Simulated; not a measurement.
# MoSe₂: zone-centre modes as displacements

MoSe₂, trigonal, space group R3m (No. 160). Drawn is one of the zone-centre modes. The arrows give direction and relative size of each atom's displacement. Modes computed with LDA by linear response (a plane-wave cutoff of 420 eV and 12 × 12 × 12 k-points), at the computed lattice constants.

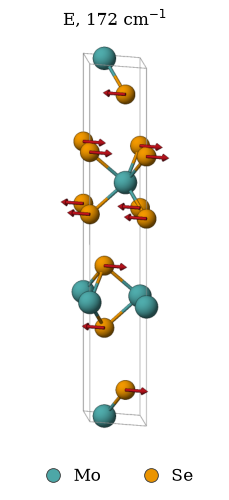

The E mode at 172 cm⁻¹ is twofold, so the motion can also point elsewhere; in it only Se atoms move.

MoSe₂ normally takes another structure (P6₃/mmc).

The run (DFPT phonons, LDA, MoSe2, 3 atoms, k-mesh 12×12×12, cutoff 420 eV) took 3.8 min on 4 threads of Arm Neoverse V2, shared host.
